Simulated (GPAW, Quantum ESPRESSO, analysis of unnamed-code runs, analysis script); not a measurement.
# Li_Al in Al2O3 (R-3c): levels and formation energies (GPAW)

Aim: transition levels and formation energies of Li_Al in Al2O3 (R-3c), from a cell of 80 host atoms with 1 Al taken out and 1 Li put in.

Program: GPAW 26.7.0. Level of theory: GPAW plane-wave PAW DFT, PBEsol. Results are calculated unless marked as measured.

**1. Set-up**

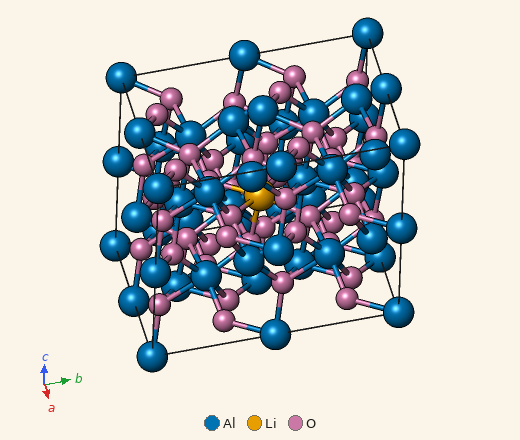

Start, viewed slightly off an axis; aluminium blue, lithium orange, oxygen pink. Bonds to atoms that aren't drawn are left out. Some periodic images of atoms are drawn too.

The cell holds 80 atoms: 31 Al, 1 Li and 48 O. Cell: a = 10.292 Å, b = 10.292 Å, c = 10.292 Å, α = 55.4°, β = 55.4°, γ = 55.4°. It derives from Al2O3 (space group R-3c). Nearest the centre at fractional (0.426, 0.426, 0.426): Li2 at 0.00 Å, O49 at 1.86 Å, O20 at 1.86 Å, O26 at 1.86 Å, O25 at 1.98 Å, O18 at 1.98 Å, O47 at 1.98 Å, Al1 at 2.66 Å.

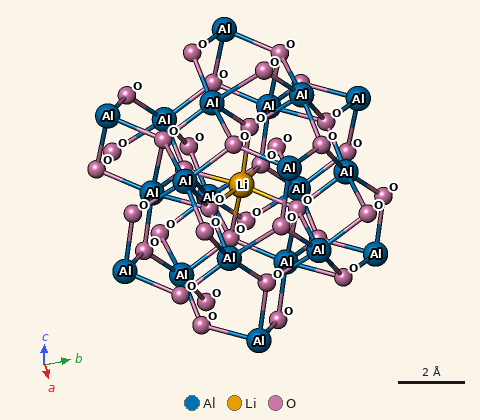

The atoms within 5 Å of the centre.

Structure file:

```xyz
80
Lattice="4.7800 2.7597 8.6863 -4.7800 2.7597 8.6863 0.0000 -5.5194 8.6863" Properties=species:S:1:pos:R:3 pbc="T T T"
Al    0.0000    0.0000    8.4421
Li    0.0000    0.0000   11.1020
Al    0.0000    0.0000    1.9274
Al    0.0000    0.0000    4.5873
O     0.9295   -1.3799    5.4289
O     1.6598    0.1151    7.6005
O    -1.6598   -0.1151    5.4289
O     0.7302    1.4949    5.4289
O    -0.7302   -1.4949    7.6005
O    -0.9295    1.3799    7.6005
Al    0.0000   -2.7597   12.7853
Al    0.0000   -2.7597   15.4451
Al    0.0000   -2.7597    6.2706
Al    0.0000   -2.7597    8.9304
O     0.9295   -4.1396    9.7721
O     1.6598   -2.6447   11.9436
O    -1.6598   -2.8748    9.7721
O     0.7302   -1.2648    9.7721
O    -0.7302   -4.2546   11.9436
O    -0.9295   -1.3799   11.9436
Al   -2.3900    1.3799   12.7853
Al   -2.3900    1.3799   15.4451
Al   -2.3900    1.3799    6.2706
Al   -2.3900    1.3799    8.9304
O    -1.4605    0.0000    9.7721
O    -0.7302    1.4949   11.9436
O    -4.0497    1.2648    9.7721
O    -1.6598    2.8748    9.7721
O    -3.1202   -0.1151   11.9436
O    -3.3195    2.7597   11.9436
Al   -2.3900   -1.3799   17.1284
Al   -2.3900   -1.3799   19.7883
Al   -2.3900   -1.3799   10.6137
Al   -2.3900   -1.3799   13.2736
O    -1.4605   -2.7597   14.1152
O    -0.7302   -1.2648   16.2868
O    -4.0497   -1.4949   14.1152
O    -1.6598    0.1151   14.1152
O    -3.1202   -2.8748   16.2868
O    -3.3195    0.0000   16.2868
Al    2.3900    1.3799   12.7853
Al    2.3900    1.3799   15.4451
Al    2.3900    1.3799    6.2706
Al    2.3900    1.3799    8.9304
O     3.3195    0.0000    9.7721
O     4.0497    1.4949   11.9436
O     0.7302    1.2648    9.7721
O     3.1202    2.8748    9.7721
O     1.6598   -0.1151   11.9436
O     1.4605    2.7597   11.9436
Al    2.3900   -1.3799   17.1284
Al    2.3900   -1.3799   19.7883
Al    2.3900   -1.3799   10.6137
Al    2.3900   -1.3799   13.2736
O     3.3195   -2.7597   14.1152
O     4.0497   -1.2648   16.2868
O     0.7302   -1.4949   14.1152
O     3.1202    0.1151   14.1152
O     1.6598   -2.8748   16.2868
O     1.4605    0.0000   16.2868
Al    0.0000    2.7597   17.1284
Al    0.0000    2.7597   19.7883
Al    0.0000    2.7597   10.6137
Al    0.0000    2.7597   13.2736
O     0.9295    1.3799   14.1152
O     1.6598    2.8748   16.2868
O    -1.6598    2.6447   14.1152
O     0.7302    4.2546   14.1152
O    -0.7302    1.2648   16.2868
O    -0.9295    4.1396   16.2868
Al    0.0000    0.0000   21.4716
Al    0.0000    0.0000   24.1314
Al    0.0000    0.0000   14.9568
Al    0.0000    0.0000   17.6167
O     0.9295   -1.3799   18.4584
O     1.6598    0.1151   20.6299
O    -1.6598   -0.1151   18.4584
O     0.7302    1.4949   18.4584
O    -0.7302   -1.4949   20.6299
O    -0.9295    1.3799   20.6299
```

Screening for the image-charge correction: ε∞ = (3.30, 3.30, 3.26) along x, y and z, ε0 = (9.71, 9.71, 11.85) along x, y and z, from a response run on this crystal (DFPT, PBEsol, ph.x of Quantum ESPRESSO) at that run's own cell.

The cell's shortest repeat is 9.6 Å.

**2. GPAW: the charge states**

Each charge needs its own total energy at its own relaxed structure. GPAW starts from the structures that Quantum ESPRESSO relaxed in the same cell. A uniform background keeps charged cells neutral.

Method: GPAW plane-wave PAW DFT, PBEsol. One state in full; the table below says how the others differ.

Input file run.py:

```python
import numpy as np
from ase.io import read, write
from ase.parallel import parprint, world
from gpaw import GPAW, PW
from gpaw import setup_paths
from ase.optimize import BFGS

setup_paths.insert(0, '.')
atoms = read('POSCAR')
calc = GPAW(mode=PW(550),
            xc='PBEsol',
            kpts=[[0.25, 0.25, 0.25]],
            charge=-2,
            occupations={'name': 'fermi-dirac', 'width': 0.001},
            nbands=200,
            convergence={'density': 1e-05, 'forces': 0.001},
            maxiter=150,
            symmetry='off',
            txt='gpaw.txt')
atoms.calc = calc
opt = BFGS(atoms, trajectory='relax.traj', logfile='-')
done = opt.run(fmax=0.025, steps=80)
parprint('Converged:', done)
energy = atoms.get_potential_energy()
forces = atoms.get_forces()
parprint(f'Energy: {energy:.6f} eV, largest force {np.linalg.norm(forces, axis=1).max():.4f} eV/A')
calc.write('gs.gpw')
write('final.xyz', atoms)
for s in range(calc.get_number_of_spins()):
    parprint('Levels (eV), spin', s, calc.get_eigenvalues(kpt=0, spin=s)[-16:].round(3))
field = calc.get_electrostatic_potential()
if world.rank == 0:
    np.save('potential.npy', field)
field = calc.get_pseudo_density()
if world.rank == 0:
    np.save('density.npy', field)
```

Input file POSCAR:

```
Al Li Al O  Al O  Al O  Al O  Al O  Al O  Al O  Al O 
 1.0000000000000000
     4.7799813493931840    2.7597235716810609    8.6862846279751231
    -4.7799813493931840    2.7597235716810609    8.6862846279751231
     0.0000000000000000   -5.5194471433621226    8.6862846279751231
 Al  Li  Al  O   Al  O   Al  O   Al  O   Al  O   Al  O   Al  O   Al  O  
   1   1   2   6   4   6   4   6   4   6   4   6   4   6   4   6   4   6
Direct
  0.3287455398529434  0.3296725282987569  0.3297623465247784
  0.4307598676217382  0.4317475369234084  0.4321489003752588
[... 15 atom lines left out ...]
  0.3713050594237306  0.2128120120085687  0.5319112535400187
[... 1 atom line left out ...]
  0.2664003675534145  0.4765099165723102  0.6361127359845196
[... 4 atom lines left out ...]
  0.2120928827070358  0.5318616866941036  0.3722105469041213
  0.4756350175083660  0.6358769847653049  0.2674699153622469
[... 6 atom lines left out ...]
  0.0854091969700034  0.5684224512573596  0.5692427145145511
[... 7 atom lines left out ...]
  0.8200898584777905  0.3231209291397557  0.3262436356753157
[... 5 atom lines left out ...]
  0.5308919319733116  0.3720358157316685  0.2131404872402477
[... 1 atom line left out ...]
  0.6350636647997483  0.2672294701544041  0.4767387566222517
[... 3 atom lines left out ...]
  0.5682994915853518  0.0861462789066116  0.5685661854807124
[... 9 atom lines left out ...]
  0.5675640535392188  0.5689897765899908  0.0864784405329170
[... 16 atom lines left out ...]
  0.7797747802639636  0.9681852570024045  0.6273359785023611
```

Run with:

```sh
$ gpaw-setup -f PBEsol Al Li O
$ OMP_NUM_THREADS=1 mpirun -n 4 gpaw python run.py > stdout
```

The program printed:

```text
[shortened: banners, details of potentials and solvers, and blank lines are left out]
Input parameters:
  mode=PW(ecut=550.0),
  charge=-2,
  convergence={'density': 1e-05, 'forces': 0.001},
  kpts=KPoints(kpts=array([[0.25, 0.25, 0.25]])),
  maxiter=150,
  nbands=200,
  occupations=Occupations(name='fermi-dirac', width=0.001),
  symmetry=Symmetry(point_group=False, time_reversal=False),
  xc=XC(name='PBEsol')
Atoms  # Å, Bohr magnetons
|    | symbol |         x |         y |         z |    initial magnetic moments |
|  0 |     Al | -0.004431 | -0.003054 |  8.583616 | ( 0.0000,  0.0000,  0.0000) |
[...]
Unit cell  # Å
| periodic |         x |         y |        z |   lengths |    angles |
|      yes |  4.779981 |  2.759724 | 8.686285 | 10.291542 | 55.350205 |
|      yes | -4.779981 |  2.759724 | 8.686285 | 10.291542 | 55.350205 |
|      yes |  0.000000 | -5.519447 | 8.686285 | 10.291542 | 55.350204 |
Number of symmetries: 1
|   | kind |            matrix            |
| 0 |  E   |  1, 0, 0,  0, 1, 0,  0, 0, 1 |
BZ-sampling:
  Number of BZ points: 1
  Number of IBZ points: 1
K-points  # in reciprocal-cell coordinates
|   |                                coordinates |     weight |
| 0 | (  0.25000000,   0.25000000,   0.25000000) | 1.00000000 |
Plane wave coefficients: 20148
Cutoff: 550.0 eV
Spin-components: 1 (collinear spins)
Bands:           200
Projectors:      400
Spin-degeneracy: 2
Datatype:        complex128
Density:
  Valence electrons: 382.0
  Components: 1
  Grid points: [56 56 56]
  Charge: -2.0  # |e|
Potential:
  Grid points: [56 56 56]
species:
  Al:
    valence: 3
[...]
|iter:   2| | -638.496594 | -1.49 | -0.75 |      |
|iter:   3| | -604.236145 | -0.72 | -0.80 |      |
|iter:   4| | -604.671216 | -2.00 | -1.35 |      |
[...]
|iter:   9| | -604.870702c| -6.70 | -4.16 |      |
|iter:  10| | -604.870702c| -7.87c| -4.75 |      |
|iter:  11| | -604.870702c| -8.09c| -5.12c|      |
|iter:  12| | -604.870702c| -8.80c| -5.64c|-3.54c|
Converged in 12 steps
[...]
Energy contributions relative to reference atoms: (reference = -302125.408356)
Energy contributions:
  Kinetic:         675.462048
  Coulomb:        -556.004361
  Zero:              4.570823
  External:          0.000000
  Xc:             -728.899212
  Entropy:          -0.000000
[...]
Free energy:    -604.870702
  Extrapolated:   -604.870702
[...]
Fermi level: 7.590
[...]
| band index |      eig [eV] | occ [0-2] |
|          0 |       -13.223 |     2.000 |
[...]
Gap: 5.994 eV
[...]
Forces  # eV/Ang
|        x |        y |        z |
|  0.00761 | -0.00497 | -0.02997 |  # Al   0
[...]
SCF iterations
|iter     | |      energy | eigst |  dens |force |
[...]
Converged in 7 steps
[...]
Energy contributions relative to reference atoms: (reference = -302125.408356)
Energy contributions:
  Kinetic:         675.103287
  Coulomb:        -555.666986
  Zero:              4.571499
  External:          0.000000
  Xc:             -728.881073
  Entropy:          -0.000000
[...]
Free energy:    -604.873273
  Extrapolated:   -604.873273
[...]
Fermi level: 7.590
[...]
| band index |      eig [eV] | occ [0-2] |
|          0 |       -13.228 |     2.000 |
[...]
Gap: 5.978 eV
[...]
Forces  # eV/Ang
|        x |        y |        z |
|  0.00154 |  0.00100 |  0.00957 |  # Al   0
[key lines of the parts left out:]
dipole moment: (-1.606046, -1.386400, -31.213795)  # |e|*Ang
```

The job ended after 2.7 min (4 MPI ranks of Arm Neoverse V2, shared host; peak memory 2.1 GiB; 11 min of CPU time).

The runs, on 4 MPI ranks of Arm Neoverse V2, shared host:

```
charge  moment held (μB)                k-points    occupations    outcome  force calls  largest force component (eV/Å)     time
    −2           no spin  one point at (¼, ¼, ¼)  0.001 eV wide  converged            4                           0.013  2.7 min
     0           no spin  one point at (¼, ¼, ¼)  0.001 eV wide  converged            6                           0.025  6.1 min
    −1                 1  one point at (¼, ¼, ¼)  0.001 eV wide  converged            7                           0.022   12 min
     0                 2  one point at (¼, ¼, ¼)  0.001 eV wide  converged            4                           0.022  8.3 min
```

**3. Corrections and levels**

A charged cell interacts with its periodic copies and the background. The energy of a point charge, screened by the host's static dielectric constant, removes the leading part. The potential at far atoms (Gaussian weight of 0.7 Å), less the host's and less the model's, gives a shift, which enters times the charge.

The host is the defect-free supercell at the same k-points; band edges come from the unit cell, dense mesh. Chemical potentials: Al (fcc), Li (bcc) and O (O2 molecule), in the same program.

GPAW, by state, in eV:

```
charge  moment (μB)  energy over the host, electrons at the valence top  point-charge term  shift at far sites  its spread  correction
    −2            0                                               9.427              0.908              -0.143       0.043       1.195
     0            0                                               9.372              0.000              -0.250       0.025       0.000
    −1            1                                               9.280              0.227              -0.187       0.023       0.415
     0            2                                               9.268              0.000              -0.249       0.032       0.000
```

Potentials at atomic sites for charge −2, some of the atoms:

```
atom  distance from the model charge, at the starting site (Å)  potential less the host's (eV)  point-charge model (eV)
 O49                                                     1.967                           0.785                    0.516
 O25                                                     2.075                           0.702                    0.479
Al41                                                     3.200                          -0.114                    0.041
 O29                                                     3.244                          -0.132                    0.020
Al54                                                     3.494                          -0.172                   -0.016
 O45                                                     3.584                          -0.188                   -0.035
 O10                                                     3.880                           0.026                   -0.043
 O58                                                     4.368                          -0.233                   -0.110
 O19                                                     4.413                          -0.245                   -0.118
 O15                                                     4.458                          -0.253                   -0.129
Al52                                                     4.774                          -0.243                   -0.114
  O8                                                     5.076                          -0.255                   -0.141
 O55                                                     5.260                          -0.243                   -0.181
 O56                                                     5.389                          -0.312                   -0.184
Al31                                                     5.466                          -0.356                   -0.158
Al71                                                     5.766                          -0.263                   -0.175
```

Levels between the charges obtained, the lowest state of each, in eV from the valence top:

```
  level  corrected  uncorrected
 (0/−1)      0.426        0.012
(−1/−2)      0.927        0.147
```

Limit set by the element alone; other compounds of these elements are not counted. Chemical potentials from the elements' reference states: Al 0.00 eV, O -5.10 eV, Li 0.00 eV. Formation energy by charge state (Al-rich; gap 5.98 eV):

```
charge  at valence top (eV)  at conduction bottom (eV)  correction included (eV)
     0                 7.13                       7.13                      0.00
    −1                 7.56                       1.58                      0.41
    −2                 8.49                      -3.47                      1.19
```

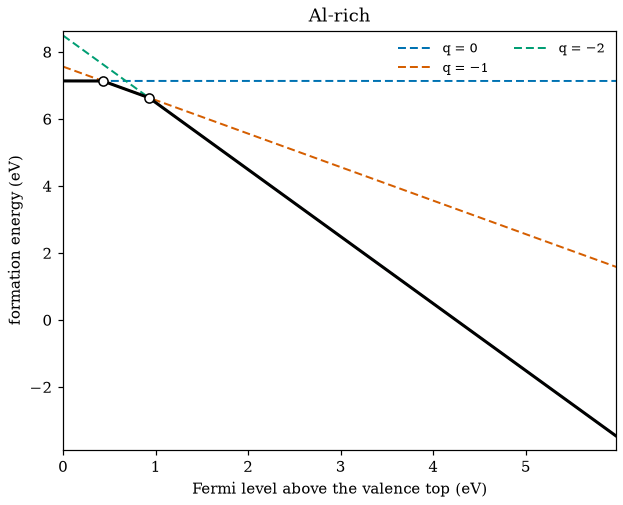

Formation energy against Fermi level; the thick line follows the lowest charge state and circles mark the transition levels.

Limit set by the element alone; other compounds of these elements are not counted. Chemical potentials from the elements' reference states: O 0.00 eV, Al -7.64 eV, Li 0.00 eV. Formation energy by charge state (O-rich; gap 5.98 eV):

```
charge  at valence top (eV)  at conduction bottom (eV)  correction included (eV)
     0                -0.51                      -0.51                      0.00
    −1                -0.08                      -6.06                      0.41
    −2                 0.84                     -11.11                      1.19
```

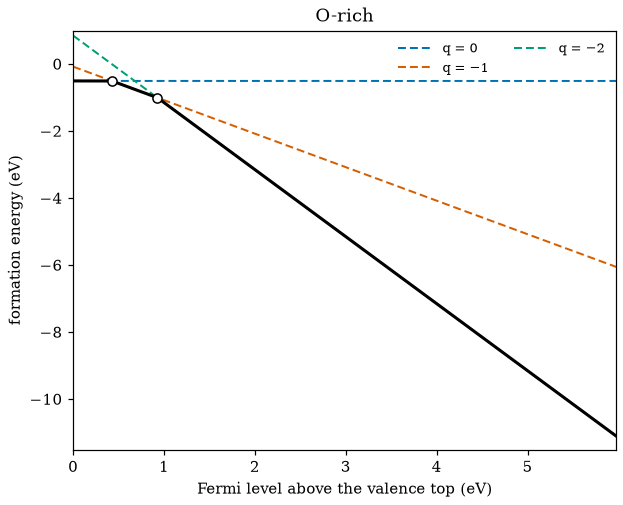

Formation energy against Fermi level; the thick line follows the lowest charge state and circles mark the transition levels.

**4. Summary of results**

| Quantity | Value |
| --- | --- |
| gap of the host | 5.98 eV |
| level (0/minus 1) | 0.43 eV above the valence top |
| level (minus 1/minus 2) | 0.93 eV above the valence top |
| formation energy at charge 0, Fermi level at the valence top, the exchanged atoms from their elements | 7.13 eV |
| formation energy at charge minus 1, Fermi level at the valence top, the exchanged atoms from their elements | 7.56 eV |
| formation energy at charge minus 2, Fermi level at the valence top, the exchanged atoms from their elements | 8.49 eV |

In words: With GPAW, Li_Al has (0/−1) at 0.43 and (−1/−2) at 0.93 eV above the valence top, in a gap of 5.98 eV (charges −2 to 0 were run). The largest correction, 1.195 eV at charge −2, is 0.908 eV from the point charge and 0.286 eV from the shift. Under Al-rich conditions the lowest formation energy of the charges run is negative for Fermi levels from 4.24 to 5.98 eV. Under O-rich conditions the lowest formation energy of the charges run is negative for Fermi levels from 0.00 to 5.98 eV. The foreign element is taken from its own standard phase; compounds that it forms with the host's elements would lower its chemical potential, for oxides and fluorides by several eV, and raise these energies as much. Where the chemical potentials rest on the O2 molecule, as in the limit rich in that element, it is taken at 0 K, with no correction of the binding and no zero-point energy. Keep in mind: one k-point off the zone centre stands for the whole zone; PBEsol makes the gap too small and tends to spread out bound carriers.

[Logs are printed without paths, hosts, clocks, repeated set-up lines and the standing remarks that a program may print on its own settings, such as how far it seeks lower states.]

[Hosts, paths, dates, database ids (printed as entryN), source tags and the programs' standing remarks are cut or masked in the printed files.]

[Where a table of states has a column of steps, it counts the stored structures, which are thinned; the runs took as many ionic steps or more.]

[For some hosts the program warned that the k-mesh of the response run may be too coarse for force constants and the static dielectric constant; such warnings are not shown here.]

[This study's Quantum ESPRESSO runs used version 7.5.]
